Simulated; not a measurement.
**SiC: a frozen normal mode**

Aim: for SiC, freeze in mode 4 at growing amplitude.

Program: an electronic-structure code. Level of theory: DFT r2SCAN, scalar-relativistic, plane waves, PAW. These are calculated values, not measurements.

1 further run of the same task is left out (set aside as unsound or not needed). Runs told in other sessions of the task aren't counted.

### 1 The structure to begin with

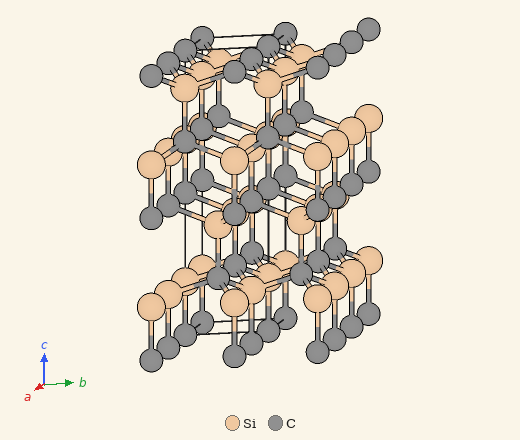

Start, viewed slightly off an axis; silicon light orange, carbon grey. 3×2×1 cells are drawn. Atoms on the faces are drawn again on the opposite ones.

Structure file:

```xyz
8
Lattice="3.0776 0.0000 0.0000 -1.5388 2.6652 0.0000 0.0000 0.0000 10.0768" Properties=species:S:1:pos:R:3 pbc="T T T"
Si    1.5388    0.8884    9.4504
Si    0.0000    1.7768    4.4120
Si    0.0000    0.0000    6.9317
Si    0.0000    0.0000    1.8934
C     1.5388    0.8884    7.5556
C     0.0000    1.7768    2.5172
C     0.0000    0.0000    5.0431
C     0.0000    0.0000    0.0047
```

It goes back to an entry of the Materials Project.

It is the result of an earlier relaxation at this level (volume 10.33 Å³/atom; gap on the mesh: 2.60 eV).

### 2 The reference cell

Reference values: F = -3565.3359 eV; pressure 0.00 GPa; largest force 0.000 eV/Å; gap on the mesh 2.60 eV. It was computed beforehand with the settings of the runs below.

### 3 Next: a frozen normal mode

Mode 4 of the phonon run on this cell, counted from the lowest, is frozen in: each atom moves by x times its row below, so x is the largest displacement.

```
atom     ux      uy     uz
 Si1  0.000   1.000  0.000
 Si2  0.000  -1.000  0.000
 Si3  0.000  -0.447  0.000
 Si4  0.000   0.447  0.000
  C5  0.000  -0.295  0.000
  C6  0.000   0.295  0.000
  C7  0.000  -0.990  0.000
  C8  0.000   0.990  0.000
```

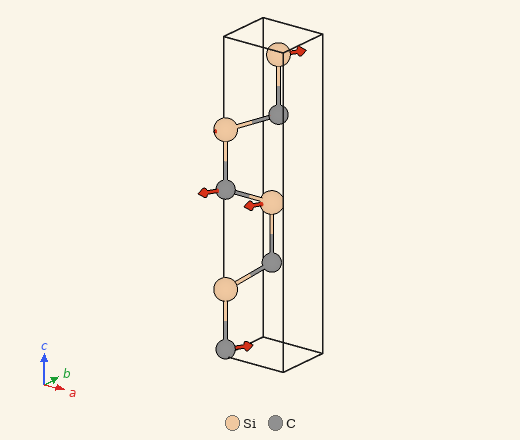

The mode's pattern as arrows, enlarged. Each atom of the cell is drawn once.

### 4 Point x = -0.300 Å

The input, input.yaml:

```yaml
crystal:
  lattice:
    - [3.0775593349, 0.0, 0.0]
    - [-1.5387796674, 2.6652445657, 0.0]
    - [0.0, 0.0, 10.076769142]
  atoms:
    - { symbol: Si, position: [0.6103866532, 0.2207733064, 0.9378376197] }
    - { symbol: Si, position: [0.3896133468, 0.7792266936, 0.4378376197] }
    - { symbol: Si, position: [0.025134929, 0.0502698579, 0.6878931817] }
    - { symbol: Si, position: [-0.025134929, -0.0502698579, 0.1878931817] }
    - { symbol: C, position: [0.683263528, 0.3665270559, 0.7498040034] }
    - { symbol: C, position: [0.316736472, 0.6334729441, 0.2498040034] }
    - { symbol: C, position: [0.0557285677, 0.1114571354, 0.5004641952] }
    - { symbol: C, position: [-0.0557285677, -0.1114571354, 0.0004641952] }
basis:
  ecutwfc: 500
kpoints:
  mp_grid: { grid: [12, 12, 4] }
hamiltonian:
  xc: r2scan
scf:
  occupations: { method: gaussian, width: 0.05 }
output:
  forces: true
  stress: true
  eigenvalues: true
```

The run is started by

```sh
dft run input.yaml --threads 2 --pin off --max-ram 5120MiB --backend cpu --events-out ev --progress --plain --runs-dir out
```

Log (excerpt; [...] marks lines left out):

```text
Warning: RAYON_NUM_THREADS=2 ignored (pool sized by the plan → 2); use --threads N
[...]
Pseudopotentials: kind: paw
Pseudopotential: Si, paw, valence charge 4, recommended cutoff 500 eV (meta_gga), Si.paw
Pseudopotential: C, paw, valence charge 4, recommended cutoff 500 eV (meta_gga), C.paw
Functional definition: r2SCAN
[...]
Crystal: 8 atoms, lattice volume = 82.654 Å³
Basis set: ecut = 500 eV, 2137 PW (Γ), exchange–correlation on 96×96×300 points (64 copies of the dense FFT grid, shifted against one another)
Bands: 24, of which v1, the nominal top of the filled ones, is band 16 counted from 1 (15 counted from 0)
Symmetry: 4 space group operations
Space group: Cmc21 (ITA 36), of the structure as read, at distance tolerance 4.4e-5 Å
k-points: 129 of 576 (time reversal used)
[...]
SCF iter   1: F=—  HF=-3564.554837 eV  |F-HF|=—  |Δ(HF+E_count)|=         —  Δρ=6.08e-3  dr2=2.04e-2  dr2_τ=7.61e-1  ethr=1.77e-3  ⟨swp⟩=6.3  Hψ=17728  notcnv=0  defer=21
[...]
SCF iter   7: F=-3564.733181 eV  HF=-3564.733181 eV  |F-HF|=1.24e-8  |Δ(HF+E_count)|=   4.60e-8  Δρ=6.07e-6  dr2=1.36e-8  dr2_τ=1.17e-9  ethr=3.13e-10  ⟨swp⟩=8.0  Hψ=14474  notcnv=0
[...]
SCF converged after 7 iterations
Free energy (F): -3564.733181 eV
[...]
E sigma→0 (E₀):  -3564.733181 eV
Fermi energy:    10.869379 eV
[...]
--- Forces (eV/Å), atoms counted from 1 ---
  atom   1  Si     0.00000000     1.11682848    -0.17141746
  atom   2  Si    -0.00000000    -1.11682848    -0.17141746
  atom   3  Si    -0.00000000    -0.43402672    -0.06911329
  atom   4  Si     0.00000000     0.43402672    -0.06911329
  atom   5  C     -0.00000000    -0.35033292     0.21209908
  atom   6  C      0.00000000     0.35033292     0.21209908
  atom   7  C     -0.00000000    -0.57974376     0.02840421
  atom   8  C      0.00000000     0.57974376     0.02840421
[...]
--- Stress (GPa, compression-positive) ---
        1.324716      -0.000000       0.000000
       -0.000000      -3.010239       0.000000
       -0.000000       0.000000       0.035568
  P = ⅓ Tr σ = -0.5500 GPa (-5.500 kbar)
--- Band table (eV; the first three rows and the last of 129) ---
  k-point 0: bands = ["-6.8080", "-5.6010", "-5.5394", "-3.1811", "0.5998", "4.8965", "5.0509", "8.1552", "8.4097", "8.5155", "8.6501", "8.8160", "8.9540", "9.2720", "9.5261", "9.7802", "15.2136", "15.5279", "15.8909", "16.1467", "16.8125", "17.0790", "17.1468"]
[...]
```

It took 21 s on 2 threads of Intel Xeon Platinum 8375C at 2.90GHz (Ice Lake), shared host; peak memory 0.68 GiB.

### 5 At x = 0.225 Å

The input, input.yaml:

```yaml
crystal:
  lattice:
    - [3.0775593349, 0.0, 0.0]
    - [-1.5387796674, 2.6652445657, 0.0]
    - [0.0, 0.0, 10.076769142]
  atoms:
    - { symbol: Si, position: [0.7088766768, 0.4177533535, 0.9378376197] }
    - { symbol: Si, position: [0.2911233232, 0.5822466465, 0.4378376197] }
    - { symbol: Si, position: [-0.0188511967, -0.0377023934, 0.6878931817] }
    - { symbol: Si, position: [0.0188511967, 0.0377023934, 0.1878931817] }
    - { symbol: C, position: [0.6542190207, 0.3084380414, 0.7498040034] }
    - { symbol: C, position: [0.3457809793, 0.6915619586, 0.2498040034] }
    - { symbol: C, position: [-0.0417964258, -0.0835928515, 0.5004641952] }
    - { symbol: C, position: [0.0417964258, 0.0835928515, 0.0004641952] }
basis:
  ecutwfc: 500
kpoints:
  mp_grid: { grid: [12, 12, 4] }
hamiltonian:
  xc: r2scan
scf:
  occupations: { method: gaussian, width: 0.05 }
output:
  forces: true
  stress: true
  eigenvalues: true
```

The run is started by

```sh
dft run input.yaml --threads 2 --pin off --max-ram 5120MiB --backend cpu --events-out ev --progress --plain --runs-dir out
```

Log (excerpt; [...] marks lines left out):

```text
[...]
SCF converged after 7 iterations
Free energy (F): -3564.985167 eV
[...]
E sigma→0 (E₀):  -3564.985167 eV
Fermi energy:    10.699417 eV
[...]
--- Forces (eV/Å), atoms counted from 1 ---
  atom   1  Si    -0.00000000    -0.97020824    -0.08956615
  atom   2  Si     0.00000000     0.97020824    -0.08956615
  atom   3  Si     0.00000000     0.46218926    -0.05795951
  atom   4  Si    -0.00000000    -0.46218926    -0.05795951
  atom   5  C      0.00000000     0.01788350     0.14540817
  atom   6  C     -0.00000000    -0.01788350     0.14540817
  atom   7  C      0.00000000     0.38803059     0.00210113
  atom   8  C     -0.00000000    -0.38803059     0.00210113
[...]
--- Stress (GPa, compression-positive) ---
       -0.236160      -0.000000       0.000000
       -0.000000      -0.741135       0.000000
        0.000000       0.000000       0.019929
  P = ⅓ Tr σ = -0.3191 GPa (-3.191 kbar)
--- Band table (eV; the first three rows and the last of 129) ---
  k-point 0: bands = ["-6.8166", "-5.6030", "-5.5553", "-3.1887", "0.5729", "4.8870", "4.9891", "8.1811", "8.3132", "8.5039", "8.6564", "8.7473", "9.1125", "9.2759", "9.5757", "9.5778", "15.1404", "15.5970", "16.0483", "16.1373", "16.5278", "16.8190", "17.1841"]
[...]
```

Run time: 19 s. Hardware: 2 threads of Intel Xeon Platinum 8375C at 2.90GHz (Ice Lake), shared host; peak memory 0.67 GiB.

### 6 x = -0.150 Å

The input, input.yaml:

```yaml
crystal:
  lattice:
    - [3.0775593349, 0.0, 0.0]
    - [-1.5387796674, 2.6652445657, 0.0]
    - [0.0, 0.0, 10.076769142]
  atoms:
    - { symbol: Si, position: [0.6385266599, 0.2770533199, 0.9378376197] }
    - { symbol: Si, position: [0.3614733401, 0.7229466801, 0.4378376197] }
    - { symbol: Si, position: [0.0125674645, 0.025134929, 0.6878931817] }
    - { symbol: Si, position: [-0.0125674645, -0.025134929, 0.1878931817] }
    - { symbol: C, position: [0.6749650973, 0.3499301946, 0.7498040034] }
    - { symbol: C, position: [0.3250349027, 0.6500698054, 0.2498040034] }
    - { symbol: C, position: [0.0278642838, 0.0557285677, 0.5004641952] }
    - { symbol: C, position: [-0.0278642838, -0.0557285677, 0.0004641952] }
basis:
  ecutwfc: 500
kpoints:
  mp_grid: { grid: [12, 12, 4] }
hamiltonian:
  xc: r2scan
scf:
  occupations: { method: gaussian, width: 0.05 }
output:
  forces: true
  stress: true
  eigenvalues: true
```

The run is started by

```sh
dft run input.yaml --threads 2 --pin off --max-ram 5120MiB --backend cpu --events-out ev --progress --plain --runs-dir out
```

Log (excerpt; [...] marks lines left out):

```text
Warning: RAYON_NUM_THREADS=2 ignored (pool sized by the plan → 2); use --threads N
[...]
[... 4 set-up lines as earlier in the session ...]
[...]
Crystal: 8 atoms, lattice volume = 82.654 Å³
Basis set: ecut = 500 eV, 2137 PW (Γ), exchange–correlation on 96×96×300 points (64 copies of the dense FFT grid, shifted against one another)
Bands: 24, of which v1, the nominal top of the filled ones, is band 16 counted from 1 (15 counted from 0)
[... 2 set-up lines as earlier in the session ...]
k-points: 129 of 576 (time reversal used)
[...]
SCF converged after 8 iterations
Free energy (F): -3565.183715 eV
[...]
E sigma→0 (E₀):  -3565.183715 eV
Fermi energy:    10.753444 eV
[...]
--- Forces (eV/Å), atoms counted from 1 ---
  atom   1  Si     0.00000000     0.59083089    -0.04982536
  atom   2  Si    -0.00000000    -0.59083089    -0.04982536
  atom   3  Si    -0.00000000    -0.24761345    -0.02009591
  atom   4  Si     0.00000000     0.24761345    -0.02009591
  atom   5  C     -0.00000000    -0.12699763     0.06497348
  atom   6  C      0.00000000     0.12699763     0.06497348
  atom   7  C     -0.00000000    -0.27324902     0.00493575
  atom   8  C      0.00000000     0.27324902     0.00493575
[...]
--- Stress (GPa, compression-positive) ---
        0.572647      -0.000000       0.000000
       -0.000000      -0.975607       0.000000
       -0.000000       0.000000      -0.058757
  P = ⅓ Tr σ = -0.1539 GPa (-1.539 kbar)
--- Band table (eV; the first three rows and the last of 129) ---
[... band rows left out ...]
[...]
```

Wall time 20 s (2 threads of Intel Xeon Platinum 8375C at 2.90GHz (Ice Lake), shared host); peak memory 0.67 GiB.

### 7 At x = 0.075 Å

The input, input.yaml:

```yaml
crystal:
  lattice:
    - [3.0775593349, 0.0, 0.0]
    - [-1.5387796674, 2.6652445657, 0.0]
    - [0.0, 0.0, 10.076769142]
  atoms:
    - { symbol: Si, position: [0.68073667, 0.3614733401, 0.9378376197] }
    - { symbol: Si, position: [0.31926333, 0.6385266599, 0.4378376197] }
    - { symbol: Si, position: [-0.0062837322, -0.0125674645, 0.6878931817] }
    - { symbol: Si, position: [0.0062837322, 0.0125674645, 0.1878931817] }
    - { symbol: C, position: [0.6625174513, 0.3250349027, 0.7498040034] }
    - { symbol: C, position: [0.3374825487, 0.6749650973, 0.2498040034] }
    - { symbol: C, position: [-0.0139321419, -0.0278642838, 0.5004641952] }
    - { symbol: C, position: [0.0139321419, 0.0278642838, 0.0004641952] }
basis:
  ecutwfc: 500
kpoints:
  mp_grid: { grid: [12, 12, 4] }
hamiltonian:
  xc: r2scan
scf:
  occupations: { method: gaussian, width: 0.05 }
output:
  forces: true
  stress: true
  eigenvalues: true
```

The run is started by

```sh
dft run input.yaml --threads 2 --pin off --max-ram 5120MiB --backend cpu --events-out ev --progress --plain --runs-dir out
```

Log (excerpt; [...] marks lines left out):

```text
[...]
SCF converged after 8 iterations
Free energy (F): -3565.297239 eV
[...]
E sigma→0 (E₀):  -3565.297239 eV
Fermi energy:    10.734914 eV
[...]
--- Forces (eV/Å), atoms counted from 1 ---
  atom   1  Si    -0.00000000    -0.31546904    -0.01230790
  atom   2  Si     0.00000000     0.31546904    -0.01230790
  atom   3  Si     0.00000000     0.14393133    -0.00600197
  atom   4  Si    -0.00000000    -0.14393133    -0.00600197
  atom   5  C      0.00000000     0.02808985     0.01767188
  atom   6  C     -0.00000000    -0.02808985     0.01767188
  atom   7  C      0.00000000     0.12954623     0.00063221
  atom   8  C     -0.00000000    -0.12954623     0.00063221
[...]
--- Stress (GPa, compression-positive) ---
       -0.161217       0.000000      -0.000000
        0.000000       0.069161       0.000000
        0.000000       0.000000      -0.025029
  P = ⅓ Tr σ = -0.0390 GPa (-0.390 kbar)
--- Band table (eV; the first three rows and the last of 129) ---
  k-point 0: bands = ["-6.8216", "-5.6043", "-5.5648", "-3.1916", "0.5461", "4.8806", "4.9350", "8.1828", "8.2340", "8.6737", "8.6904", "8.7544", "8.9256", "9.3997", "9.4213", "9.4934", "15.1057", "15.6822", "16.2773", "16.3244", "16.8164", "16.9212", "17.0347"]
[...]
```

Wall time 22 s (2 threads of Intel Xeon Platinum 8375C at 2.90GHz (Ice Lake), shared host); peak memory 0.68 GiB.

### 8 x = 0.300 Å

The input, input.yaml:

```yaml
crystal:
  lattice:
    - [3.0775593349, 0.0, 0.0]
    - [-1.5387796674, 2.6652445657, 0.0]
    - [0.0, 0.0, 10.076769142]
  atoms:
    - { symbol: Si, position: [0.7229466801, 0.4458933602, 0.9378376197] }
    - { symbol: Si, position: [0.2770533199, 0.5541066398, 0.4378376197] }
    - { symbol: Si, position: [-0.025134929, -0.0502698579, 0.6878931817] }
    - { symbol: Si, position: [0.025134929, 0.0502698579, 0.1878931817] }
    - { symbol: C, position: [0.6500698054, 0.3001396108, 0.7498040034] }
    - { symbol: C, position: [0.3499301946, 0.6998603892, 0.2498040034] }
    - { symbol: C, position: [-0.0557285677, -0.1114571354, 0.5004641952] }
    - { symbol: C, position: [0.0557285677, 0.1114571354, 0.0004641952] }
basis:
  ecutwfc: 500
kpoints:
  mp_grid: { grid: [12, 12, 4] }
hamiltonian:
  xc: r2scan
scf:
  occupations: { method: gaussian, width: 0.05 }
output:
  forces: true
  stress: true
  eigenvalues: true
```

The run is started by

```sh
dft run input.yaml --threads 2 --pin off --max-ram 5120MiB --backend cpu --events-out ev --progress --plain --runs-dir out
```

Log (excerpt; [...] marks lines left out):

```text
[...]
SCF converged after 7 iterations
Free energy (F): -3564.711049 eV
[...]
E sigma→0 (E₀):  -3564.711049 eV
Fermi energy:    10.712314 eV
[...]
--- Forces (eV/Å), atoms counted from 1 ---
  atom   1  Si    -0.00000000    -1.29505853    -0.13530945
  atom   2  Si     0.00000000     1.29505853    -0.13530945
  atom   3  Si     0.00000000     0.63140310    -0.10496393
  atom   4  Si    -0.00000000    -0.63140310    -0.10496393
  atom   5  C     -0.00000000    -0.02352028     0.23893299
  atom   6  C      0.00000000     0.02352028     0.23893299
  atom   7  C      0.00000000     0.52183399     0.00132529
  atom   8  C     -0.00000000    -0.52183399     0.00132529
[...]
--- Stress (GPa, compression-positive) ---
       -0.156509      -0.000000       0.000000
       -0.000000      -1.634512       0.000000
        0.000000       0.000000       0.212702
  P = ⅓ Tr σ = -0.5261 GPa (-5.261 kbar)
--- Band table (eV; the first three rows and the last of 129) ---
  k-point 0: bands = ["-6.8128", "-5.6026", "-5.5475", "-3.1867", "0.5947", "4.8923", "5.0328", "8.1981", "8.3597", "8.4010", "8.6529", "8.7527", "9.2052", "9.2081", "9.6166", "9.6889", "15.1605", "15.5170", "15.8721", "16.0020", "16.3900", "16.7678", "17.2222"]
[...]
```

Wall time 19 s (2 threads of Intel Xeon Platinum 8375C at 2.90GHz (Ice Lake), shared host); peak memory 0.69 GiB.

### 9 x = -0.225 Å

The input, input.yaml:

```yaml
crystal:
  lattice:
    - [3.0775593349, 0.0, 0.0]
    - [-1.5387796674, 2.6652445657, 0.0]
    - [0.0, 0.0, 10.076769142]
  atoms:
    - { symbol: Si, position: [0.6244566566, 0.2489133132, 0.9378376197] }
    - { symbol: Si, position: [0.3755433434, 0.7510866868, 0.4378376197] }
    - { symbol: Si, position: [0.0188511967, 0.0377023934, 0.6878931817] }
    - { symbol: Si, position: [-0.0188511967, -0.0377023934, 0.1878931817] }
    - { symbol: C, position: [0.6791143126, 0.3582286253, 0.7498040034] }
    - { symbol: C, position: [0.3208856874, 0.6417713747, 0.2498040034] }
    - { symbol: C, position: [0.0417964258, 0.0835928515, 0.5004641952] }
    - { symbol: C, position: [-0.0417964258, -0.0835928515, 0.0004641952] }
basis:
  ecutwfc: 500
kpoints:
  mp_grid: { grid: [12, 12, 4] }
hamiltonian:
  xc: r2scan
scf:
  occupations: { method: gaussian, width: 0.05 }
output:
  forces: true
  stress: true
  eigenvalues: true
```

The run is started by

```sh
dft run input.yaml --threads 2 --pin off --max-ram 5120MiB --backend cpu --events-out ev --progress --plain --runs-dir out
```

Log (excerpt; [...] marks lines left out):

```text
[...]
SCF converged after 7 iterations
Free energy (F): -3564.995166 eV
[...]
E sigma→0 (E₀):  -3564.995166 eV
Fermi energy:    10.803867 eV
[...]
--- Forces (eV/Å), atoms counted from 1 ---
  atom   1  Si     0.00000000     0.86301472    -0.10555082
  atom   2  Si    -0.00000000    -0.86301472    -0.10555082
  atom   3  Si    -0.00000000    -0.34877114    -0.04207991
  atom   4  Si     0.00000000     0.34877114    -0.04207991
  atom   5  C     -0.00000000    -0.22736529     0.13404949
  atom   6  C      0.00000000     0.22736529     0.13404949
  atom   7  C     -0.00000000    -0.42159321     0.01356155
  atom   8  C      0.00000000     0.42159321     0.01356155
[...]
--- Stress (GPa, compression-positive) ---
        0.936949      -0.000000       0.000000
       -0.000000      -1.868188       0.000000
       -0.000000       0.000000      -0.061039
  P = ⅓ Tr σ = -0.3308 GPa (-3.308 kbar)
--- Band table (eV; the first three rows and the last of 129) ---
  k-point 0: bands = ["-6.8145", "-5.6023", "-5.5517", "-3.1862", "0.5751", "4.8888", "4.9969", "8.1555", "8.3418", "8.5865", "8.6479", "8.7773", "8.9556", "9.3158", "9.5272", "9.6336", "15.1626", "15.5891", "16.0490", "16.2169", "16.7786", "17.0080", "17.1055"]
[...]
```

It took 20 s on 2 threads of Intel Xeon Platinum 8375C at 2.90GHz (Ice Lake), shared host; peak memory 0.68 GiB.

### 10 At x = 0.150 Å

The input, input.yaml:

```yaml
crystal:
  lattice:
    - [3.0775593349, 0.0, 0.0]
    - [-1.5387796674, 2.6652445657, 0.0]
    - [0.0, 0.0, 10.076769142]
  atoms:
    - { symbol: Si, position: [0.6948066734, 0.3896133468, 0.9378376197] }
    - { symbol: Si, position: [0.3051933266, 0.6103866532, 0.4378376197] }
    - { symbol: Si, position: [-0.0125674645, -0.025134929, 0.6878931817] }
    - { symbol: Si, position: [0.0125674645, 0.025134929, 0.1878931817] }
    - { symbol: C, position: [0.658368236, 0.316736472, 0.7498040034] }
    - { symbol: C, position: [0.341631764, 0.683263528, 0.2498040034] }
    - { symbol: C, position: [-0.0278642838, -0.0557285677, 0.5004641952] }
    - { symbol: C, position: [0.0278642838, 0.0557285677, 0.0004641952] }
basis:
  ecutwfc: 500
kpoints:
  mp_grid: { grid: [12, 12, 4] }
hamiltonian:
  xc: r2scan
scf:
  occupations: { method: gaussian, width: 0.05 }
output:
  forces: true
  stress: true
  eigenvalues: true
  write_density: true
  write_potential: true
  elf: true
  volumetric_format: npy
```

The run is started by

```sh
dft run input.yaml --threads 2 --pin off --max-ram 5120MiB --backend cpu --events-out ev --progress --plain --runs-dir out
```

Log (excerpt; [...] marks lines left out):

```text
Warning: RAYON_NUM_THREADS=2 ignored (pool sized by the plan → 2); use --threads N
[...]
[... 4 set-up lines as earlier in the session ...]
[...]
Crystal: 8 atoms, lattice volume = 82.654 Å³
Basis set: ecut = 500 eV, 2137 PW (Γ), exchange–correlation on 96×96×300 points (64 copies of the dense FFT grid, shifted against one another)
Bands: 24, of which v1, the nominal top of the filled ones, is band 16 counted from 1 (15 counted from 0)
[... 2 set-up lines as earlier in the session ...]
k-points: 129 of 576 (time reversal used)
[...]
SCF converged after 8 iterations
Free energy (F): -3565.180611 eV
[...]
E sigma→0 (E₀):  -3565.180611 eV
Fermi energy:    10.718743 eV
[...]
--- Forces (eV/Å), atoms counted from 1 ---
  atom   1  Si    -0.00000000    -0.64073043    -0.04493516
  atom   2  Si     0.00000000     0.64073043    -0.04493516
  atom   3  Si     0.00000000     0.29879210    -0.02496111
  atom   4  Si    -0.00000000    -0.29879210    -0.02496111
  atom   5  C      0.00000000     0.03417736     0.06834757
  atom   6  C     -0.00000000    -0.03417736     0.06834757
  atom   7  C      0.00000000     0.25800247     0.00152683
  atom   8  C     -0.00000000    -0.25800247     0.00152683
[...]
--- Stress (GPa, compression-positive) ---
       -0.241470       0.000000      -0.000000
        0.000000      -0.175365       0.000000
        0.000000       0.000000      -0.033481
  P = ⅓ Tr σ = -0.1501 GPa (-1.501 kbar)
--- Band table (eV; the first three rows and the last of 129) ---
[... band rows left out ...]
[...]
```

Wall time 29 s (2 threads of Intel Xeon Platinum 8375C at 2.90GHz (Ice Lake), shared host); peak memory 0.69 GiB.

The maps below are laid out on this run's own conventional cell (a, b, c = 3.078, 5.330, 10.077 Å).

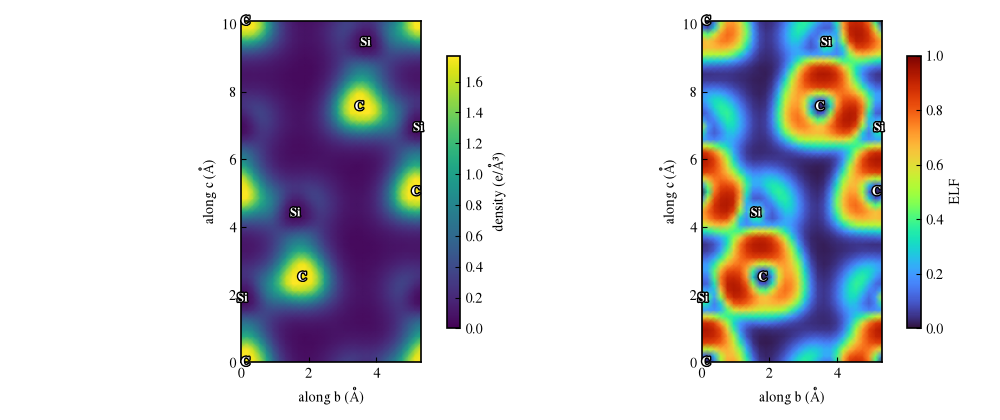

Density (left) and ELF (right) in a lattice plane of the grid's cell (edges 5.33 and 10.08 Å, at 0.000 of the third edge), which holds Si and C. Only atoms in the plane are labelled. Both are smooth fields of the valence electrons: close to the nuclei they are not physical.

Outside the cores ELF peaks at 0.93 on the Si–C line, 0.9 Å from Si.

[end of part 1 of 2]
